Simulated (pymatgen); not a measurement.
# BaScO₂F: X-ray and neutron lines compared

BaScO₂F, tetragonal, space group P4/mmm (No. 123); a = 4.207 Å and c = 4.211 Å (computed by DFT). Both patterns were computed from this one structure by kinematic theory, for Cu Kα radiation (1.5418 Å) and neutrons of 1.622 Å (nuclear scattering alone). The axis Q = 4π sin θ/λ doesn’t depend on the wavelength, so lines of the same planes stand at the same place.

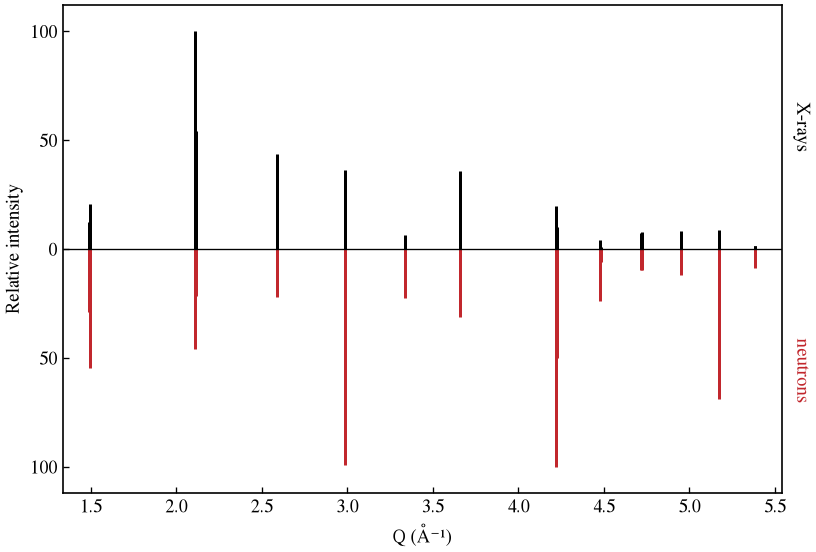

In the range that both cover, (101) (d = 2.976 Å) is the strongest line with X-rays and (202) (d = 1.488 Å) with neutrons. (202) goes from 20 % with X-rays to 100 % with neutrons. (101) goes from 100 % with X-rays to 46 % with neutrons. X-rays scatter from electrons, so Ba with 56 of them outweighs O with 8, and the atoms' scattering falls off towards high Q. Neutrons scatter from nuclei, without such a fall-off, and with scattering lengths that have nothing to do with the number of electrons: 5.1 fm for Ba, 12.3 fm for Sc, 5.7 fm for F and 5.8 fm for O. The X-ray pattern was computed with B factors of 0.7 to 1.4 Å², the neutron pattern with B factors of 0.5 to 0.9 Å². Both patterns are scaled to their strongest line in the range shown; lines under about 1 % are missing. Whether BaScO₂F takes this structure at room conditions isn't tested here.

Wall times of the underlying runs (pymatgen, BaScO2F), all on 1 thread of Arm Neoverse V2, shared host:

| run | wall time |
| --- | --- |
| X-ray powder pattern | 1.1 s |
| neutron powder pattern | 1.1 s |
